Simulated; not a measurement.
# BSiPH (quartet): correlated methods under varied settings at a displaced geometry (v1)

What do other methods and options give for BSiPH (quartet) at this geometry, and how long do they take?

Method: the settings change from run to run; program: unnamed code, Gaussian basis.

20 further runs of the same task are left out: 8 that didn't finish, 12 set aside as unsound or not needed.

## (1) The system

The geometry is a PBE0/def2-TZVP stationary point (not a proven minimum) with its atoms shifted at random (size 0.040 Å).

4 atoms, charge 0, spin multiplicity 4.

Atoms are counted from 1 here; the program's logs count them from 0.

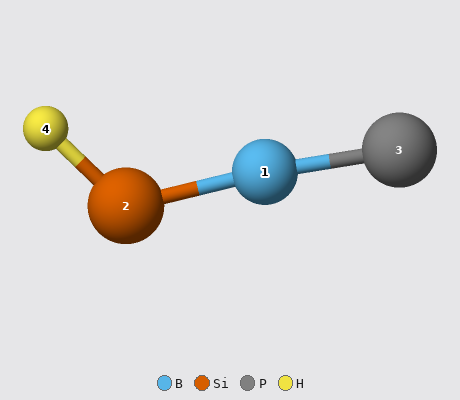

The structure; boron blue, silicon orange, phosphorus grey, hydrogen yellow; atoms are numbered from 1 in the order of the file.

## (2) CCSD on UHF/6-31G*

Contents of in.yaml:

```yaml
crystal:
  periodic: [false, false, false]
  atoms:
    - {symbol: B, position_ang: [0.002102, -0.218465, -0.716683]}
    - {symbol: Si, position_ang: [0.001561, -0.378014, 1.175720]}
    - {symbol: P, position_ang: [0.049535, -0.204817, -2.526215]}
    - {symbol: H, position_ang: [-0.053199, 0.801296, 2.067179]}
basis:
  gaussian: {orbitals: "6-31G*"}
magnetization: {spin_polarized: true, initial_magnetization: 3}
correlation: {method: ccsd, electrons: outside_noble_gas, diis_vectors: 4}
```

Started as:

```sh
$ dft run in.yaml --threads 1 --pin off --events-out ev --progress --plain --max-ram 2393MiB
```

The program printed:

```text
Functional definition: HF
  name "HF"
  cite "Fock, Z. Phys. 61, 126 (1930) doi:10.1007/BF01340294"
  parent pbe
  exchange = exact_x
  correlation = 0
507 factors; integrals over basis functions are off by at most 7.5e-4 eV
mean field evaluation 1: about -17815.3456 eV, gradient 9.4e0 eV
mean field evaluation 2: about -17815.3773 eV, gradient 9.4e0 eV
mean field evaluation 4: about -17817.0332 eV, gradient 2.7e0 eV
mean field evaluation 8: about -17817.3415 eV, gradient 6.4e-1 eV
mean field evaluation 16: about -17817.3914 eV, gradient 2.2e-2 eV
mean field evaluation 32: about -17817.4110 eV, gradient 1.0e-1 eV
mean field evaluation 64: about -17817.3914 eV, gradient 1.0e-3 eV
mean field evaluation 96: about -17817.4373 eV, gradient 1.2e-1 eV
mean field evaluation 128: about -17817.4471 eV, gradient 3.3e-1 eV
mean field evaluation 160: about -17817.4663 eV, gradient 5.4e-2 eV
mean field evaluation 192: about -17817.1241 eV, gradient 9.3e-1 eV
mean field evaluation 224: about -17816.9080 eV, gradient 2.1e0 eV
mean field evaluation 256: about -17817.0431 eV, gradient 6.1e-1 eV
mean field evaluation 288: about -17817.0586 eV, gradient 5.3e-1 eV
mean field evaluation 320: about -17817.1242 eV, gradient 2.9e-1 eV
mean field evaluation 352: about -17815.3922 eV, gradient 2.7e0 eV
mean field evaluation 384: about -17815.8431 eV, gradient 1.1e0 eV
mean field evaluation 416: about -17816.3528 eV, gradient 8.7e-1 eV
mean field evaluation 448: about -17816.4746 eV, gradient 8.6e-1 eV
mean field evaluation 480: about -17816.0929 eV, gradient 2.5e0 eV
mean field evaluation 512: about -17810.7935 eV, gradient 1.1e1 eV
mean field -17817.46759472 eV, -654.7798569928 hartree, gradient 2.2e-6 eV, S^2 4.145433; 10 other end points of the search recorded, 0 dependent functions left out
determinant -17817.46759472 eV, -654.7798569928 hartree, with singles and doubles -17824.01568992 eV, -655.0204950527 hartree
determinant -17817.39143459 eV, -654.7770581596 hartree, with singles and doubles -17823.94263001 eV, -655.0178101505 hartree
determinant -17815.27714257 eV, -654.6993593608 hartree, with singles and doubles -17822.11599600 eV, -654.9506825889 hartree
determinant -17817.46759472 eV, -654.7798569928 hartree, with singles and doubles -17824.02742205 eV, -655.0209262006 hartree
determinant -17817.39143459 eV, -654.7770581596 hartree, with singles and doubles -17823.95035896 eV, -655.0180941842 hartree
11 core orbitals not correlated: weight in the atoms' cores, before any rotation towards them, 1.000 or more for the frozen orbitals, at most 0.000 for the correlated occupied ones
reference -17817.46759472 eV, -654.7798569928 hartree; 8, 5 occupied and 36, 39 virtual orbitals, 507 factors
second order -5.19816294 eV of doubles, -0.00000000 eV of singles
cycle   1  -6.55982740 eV  change   -7.2e-8 eV  update   2.3e-6
Total energy: -17824.02742212 eV, -655.0209262032 hartree
```

It took 46 s on 1 thread of AMD EPYC, shared host.

From the report: ⟨S²⟩ of the determinant 4.145 (pure quartet: 3.75); correlation -6.5598 eV; T1 0.055; largest double amplitude 0.09.

## (3) MP2 on UHF/cc-pVDZ

in.yaml: that of step 2 with these lines changed.

```diff
@@ -8,4 +8,5 @@
 basis:
-  gaussian: {orbitals: "6-31G*"}
+  gaussian: {orbitals: cc-pVDZ}
 magnetization: {spin_polarized: true, initial_magnetization: 3}
-correlation: {method: ccsd, electrons: outside_noble_gas, diis_vectors: 4}
+correlation: {method: mp2, electrons: outside_noble_gas}
+scf: {lower_state_search: full}
```

Launched as before.

The program printed:

```text
Functional definition: HF
  name "HF"
  cite "Fock, Z. Phys. 61, 126 (1930) doi:10.1007/BF01340294"
  parent pbe
  exchange = exact_x
  correlation = 0
552 factors; integrals over basis functions are off by at most 1.3e-3 eV
mean field evaluation 1: about -17816.4329 eV, gradient 8.9e0 eV
mean field evaluation 2: about -17816.4780 eV, gradient 9.0e0 eV
mean field evaluation 4: about -17818.1798 eV, gradient 2.0e0 eV
mean field evaluation 8: about -17818.4075 eV, gradient 6.2e-1 eV
mean field evaluation 16: about -17818.4502 eV, gradient 2.3e-2 eV
mean field evaluation 32: about -17818.4728 eV, gradient 1.3e-1 eV
mean field evaluation 64: about -17818.5015 eV, gradient 1.5e-1 eV
mean field evaluation 96: about -17818.5355 eV, gradient 1.3e-1 eV
mean field evaluation 128: about -17818.5375 eV, gradient 7.5e-2 eV
mean field evaluation 160: about -17818.4679 eV, gradient 4.2e-1 eV
mean field evaluation 192: about -17736.9960 eV, gradient 1.5e2 eV
mean field evaluation 224: about -17816.3566 eV, gradient 5.3e0 eV
mean field evaluation 256: about -17818.5382 eV, gradient 3.2e-6 eV
mean field evaluation 288: about -17818.4599 eV, gradient 5.2e-1 eV
mean field evaluation 320: about -17818.4509 eV, gradient 1.7e-2 eV
mean field -17818.53816127 eV, -654.8191995877 hartree, gradient 2.8e-6 eV, S^2 4.135877; 15 other end points of the search recorded, 0 dependent functions left out
11 core orbitals not correlated: weight in the atoms' cores, before any rotation towards them, 1.000 or more for the frozen orbitals, at most 0.000 for the correlated occupied ones
reference -17818.53816127 eV, -654.8191995877 hartree; 8, 5 occupied and 36, 39 virtual orbitals, 552 factors
second order -5.66874127 eV of doubles, -0.00000000 eV of singles
Total energy: -17824.20690254 eV, -655.0275219871 hartree
```

It took 14 s on 1 thread of AMD EPYC, shared host.

From the report: ⟨S²⟩ of the determinant 4.136 (pure quartet: 3.75).

## (4) CCSD(T)/6-31G*

Contents of in.yaml:

```yaml
crystal:
  periodic: [false, false, false]
  atoms:
    - {symbol: B, position_ang: [0.002102, -0.218465, -0.716683]}
    - {symbol: Si, position_ang: [0.001561, -0.378014, 1.175720]}
    - {symbol: P, position_ang: [0.049535, -0.204817, -2.526215]}
    - {symbol: H, position_ang: [-0.053199, 0.801296, 2.067179]}
basis:
  gaussian: {orbitals: "6-31G*"}
magnetization: {spin_polarized: false, initial_magnetization: 3}
hamiltonian: {xc: {name: B3LYP}, pseudopotentials: {relativity: none}}
correlation: {method: ccsd_t, electrons: outside_noble_gas}
```

The command is unchanged.

The program printed:

```text
Functional definition: B3LYP
  name "B3LYP"
  cite "Stephens, Devlin, Chabalowski & Frisch, J. Phys. Chem. 98, 11623 (1994) doi:10.1021/j100096a001"
  cite "Becke, Phys. Rev. A 38, 3098 (1988) doi:10.1103/PhysRevA.38.3098"
  cite "Lee, Yang & Parr, Phys. Rev. B 37, 785 (1988) doi:10.1103/PhysRevB.37.785"
  cite "Vosko, Wilk & Nusair, Can. J. Phys. 58, 1200 (1980) doi:10.1139/p80-159"
  parameter a0 = 0.2
  parameter ax = 0.72
  parameter ac = 0.81
  exchange = (1 - a0 - ax)*slater_x + ax*b88_x + a0*exact_x
  correlation = (1 - ac)*vwn_rpa_c + ac*lyp_c
507 factors; integrals over basis functions are off by at most 7.5e-4 eV
mean field evaluation 1: about -17853.2382 eV, gradient 1.4e1 eV
mean field evaluation 2: about -17853.3175 eV, gradient 1.4e1 eV
mean field evaluation 4: about -17853.8197 eV, gradient 6.8e0 eV
mean field evaluation 8: about -17854.1865 eV, gradient 8.8e-1 eV
mean field evaluation 16: about -17854.1968 eV, gradient 1.2e-3 eV
mean field evaluation 32: about -17854.1344 eV, gradient 1.3e0 eV
mean field evaluation 64: about -17854.1968 eV, gradient 3.3e-2 eV
mean field -17854.19684302 eV, -656.1296319715 hartree, gradient 8.0e-6 eV, S^2 3.750000; 6 other end points of the search recorded, 0 dependent functions left out
mean field evaluation 96: about -17817.3914 eV, gradient 1.1e-2 eV
mean field evaluation 128: about -17817.4658 eV, gradient 3.7e-2 eV
mean field evaluation 160: about -17817.4389 eV, gradient 3.8e-1 eV
mean field evaluation 192: about -17815.6599 eV, gradient 9.3e0 eV
11 core orbitals not correlated: weight in the atoms' cores, before any rotation towards them, 1.000 or more for the frozen orbitals, at most 0.000 for the correlated occupied ones
reference -17816.32615504 eV, -654.7379098581 hartree; 8, 5 occupied and 36, 39 virtual orbitals, 507 factors
second order -6.42757189 eV of doubles, -0.43834172 eV of singles
cycle   1  -7.10628350 eV  change   -2.4e-1 eV  update   1.0e-1
cycle   2  -7.37913942 eV  change   -2.7e-1 eV  update   4.0e-2
cycle   3  -7.48848005 eV  change   -1.1e-1 eV  update   2.0e-2
cycle   4  -7.49347523 eV  change   -5.0e-3 eV  update   7.7e-3
cycle   5  -7.49516408 eV  change   -1.7e-3 eV  update   4.0e-3
cycle   6  -7.49633790 eV  change   -1.2e-3 eV  update   1.9e-3
cycle   7  -7.49627252 eV  change    6.5e-5 eV  update   8.3e-4
cycle   8  -7.49671407 eV  change   -4.4e-4 eV  update   3.9e-4
cycle   9  -7.49670274 eV  change    1.1e-5 eV  update   1.9e-4
cycle  10  -7.49661637 eV  change    8.6e-5 eV  update   1.3e-4
cycle  11  -7.49668877 eV  change   -7.2e-5 eV  update   8.5e-5
cycle  12  -7.49664406 eV  change    4.5e-5 eV  update   5.2e-5
cycle  13  -7.49666639 eV  change   -2.2e-5 eV  update   3.3e-5
cycle  14  -7.49665532 eV  change    1.1e-5 eV  update   3.0e-5
cycle  15  -7.49665242 eV  change    2.9e-6 eV  update   2.8e-5
cycle  16  -7.49665567 eV  change   -3.3e-6 eV  update   2.7e-5
cycle  17  -7.49665544 eV  change    2.3e-7 eV  update   2.6e-5
cycle  18  -7.49665250 eV  change    2.9e-6 eV  update   2.4e-5
cycle  19  -7.49665354 eV  change   -1.0e-6 eV  update   2.0e-5
cycle  20  -7.49665150 eV  change    2.0e-6 eV  update   1.2e-5
perturbative correction -0.39814109 eV, -0.0146314152 hartree
Total energy: -17824.22094763 eV, -655.0280381344 hartree
```

It took 28 s on 1 thread of AMD EPYC, shared host.

From the report: correlation -7.8948 eV; T1 0.032; largest double amplitude 0.10. The orbitals are Kohn-Sham ones, so correlation energy and T1 don't compare with those on Hartree-Fock orbitals.

## (5) BCCD(T) on UHF/6-31G

Contents of in.yaml:

```yaml
crystal:
  periodic: [false, false, false]
  atoms:
    - {symbol: B, position_ang: [0.002102, -0.218465, -0.716683]}
    - {symbol: Si, position_ang: [0.001561, -0.378014, 1.175720]}
    - {symbol: P, position_ang: [0.049535, -0.204817, -2.526215]}
    - {symbol: H, position_ang: [-0.053199, 0.801296, 2.067179]}
basis:
  gaussian: {orbitals: 6-31G}
magnetization: {spin_polarized: true, initial_magnetization: 3}
correlation: {method: bccd_t, electrons: outside_noble_gas}
scf: {lower_state_search: off}
```

The command is unchanged.

The program printed:

```text
Functional definition: HF
  name "HF"
  cite "Fock, Z. Phys. 61, 126 (1930) doi:10.1007/BF01340294"
  parent pbe
  exchange = exact_x
  correlation = 0
these checks for a lower state are left out or cut short: stability, starts, cluster_reference, orbital_swaps, neighbouring_geometries, increment
438 factors; integrals over basis functions are off by at most 2.0e-4 eV
mean field evaluation 1: about -17814.1420 eV, gradient 8.7e0 eV
mean field evaluation 2: about -17814.1480 eV, gradient 8.7e0 eV
mean field evaluation 4: about -17815.6560 eV, gradient 2.6e0 eV
mean field evaluation 8: about -17816.0386 eV, gradient 2.8e-1 eV
mean field evaluation 16: about -17816.0454 eV, gradient 3.7e-3 eV
mean field evaluation 32: about -17816.0809 eV, gradient 8.7e-7 eV
mean field -17816.08086365 eV, -654.7288955657 hartree, gradient 3.3e-6 eV, S^2 4.126687; 0 other end points of the search recorded, 0 dependent functions left out
11 core orbitals not correlated: weight in the atoms' cores, before any rotation towards them, 1.000 or more for the frozen orbitals, at most 0.000 for the correlated occupied ones
reference -17816.08086365 eV, -654.7288955657 hartree; 8, 5 occupied and 18, 21 virtual orbitals, 438 factors
second order -2.83586764 eV of doubles, -0.00000000 eV of singles
cycle   1  -3.38486837 eV  change   -5.5e-1 eV  update   9.6e-2
cycle   2  -3.75661404 eV  change   -3.7e-1 eV  update   6.1e-2
cycle   3  -3.90051409 eV  change   -1.4e-1 eV  update   4.2e-2
cycle   4  -3.91781349 eV  change   -1.7e-2 eV  update   2.7e-2
cycle   5  -3.89839604 eV  change    1.9e-2 eV  update   1.3e-2
cycle   6  -3.90203291 eV  change   -3.6e-3 eV  update   6.5e-3
cycle   7  -3.89389999 eV  change    8.1e-3 eV  update   3.9e-3
cycle   8  -3.89745199 eV  change   -3.6e-3 eV  update   2.3e-3
cycle   9  -3.89754054 eV  change   -8.9e-5 eV  update   1.5e-3
cycle  10  -3.89723743 eV  change    3.0e-4 eV  update   8.1e-4
cycle  11  -3.89782473 eV  change   -5.9e-4 eV  update   4.6e-4
cycle  12  -3.89732408 eV  change    5.0e-4 eV  update   3.2e-4
cycle  13  -3.89730719 eV  change    1.7e-5 eV  update   2.5e-4
cycle  14  -3.89711146 eV  change    2.0e-4 eV  update   2.1e-4
cycle  15  -3.89710878 eV  change    2.7e-6 eV  update   2.0e-4
cycle  16  -3.89712112 eV  change   -1.2e-5 eV  update   2.0e-4
cycle  17  -3.89713152 eV  change   -1.0e-5 eV  update   1.9e-4
cycle  18  -3.89719657 eV  change   -6.5e-5 eV  update   1.9e-4
cycle  19  -3.89727608 eV  change   -8.0e-5 eV  update   1.7e-4
cycle  20  -3.89743040 eV  change   -1.5e-4 eV  update   1.4e-4
cycle  21  -3.89737760 eV  change    5.3e-5 eV  update   1.0e-4
cycle  22  -3.89723474 eV  change    1.4e-4 eV  update   5.7e-5
cycle  23  -3.89722913 eV  change    5.6e-6 eV  update   2.7e-5
cycle  24  -3.89715091 eV  change    7.8e-5 eV  update   1.8e-5
cycle  25  -3.89721981 eV  change   -6.9e-5 eV  update   1.3e-5
cycle  26  -3.89718228 eV  change    3.8e-5 eV  update   9.4e-6
cycle  27  -3.89720334 eV  change   -2.1e-5 eV  update   5.3e-6
cycle  28  -3.89720266 eV  change    6.7e-7 eV  update   2.7e-6
perturbative correction -0.18005909 eV, -0.0066170495 hartree
Total energy: -17820.15812540 eV, -654.8787321714 hartree
Checks for a lower state left out: stability, starts, cluster_reference, orbital_swaps, neighbouring_geometries, increment
```

Wall time 3.5 s (1 thread of AMD EPYC, shared host).

From the report: ⟨S²⟩ of the determinant 4.127 (pure quartet: 3.75); correlation -4.0773 eV; largest double amplitude 0.11.

## (6) All runs side by side

| level | correlated | functions | energy (eV) | time |
| --- | --- | --- | --- | --- |
| CCSD on UHF/6-31G* | outside noble gas | 55 | -17824.0274 | 46 s |
| MP2 on UHF/cc-pVDZ | outside noble gas | 55 | -17824.2069 | 14 s |
| CCSD(T)/6-31G* (on B3LYP orbitals) | outside noble gas | 55 | -17824.2209 | 28 s |
| BCCD(T) on UHF/6-31G | outside noble gas | 37 | -17820.1581 | 3.5 s |

## (7) Results

| quantity | value |
| --- | --- |
| runs | 4 |
| quickest | BCCD(T) on UHF/6-31G, 3.5 s |
| slowest | CCSD on UHF/6-31G*, 46 s |

**Reading.** Total energies in different bases, with other cores or another treatment of relativity can't be set against each other. CCSD on UHF/6-31G* took 13 times as long as BCCD(T) on UHF/6-31G; the jobs differ in more than the method.
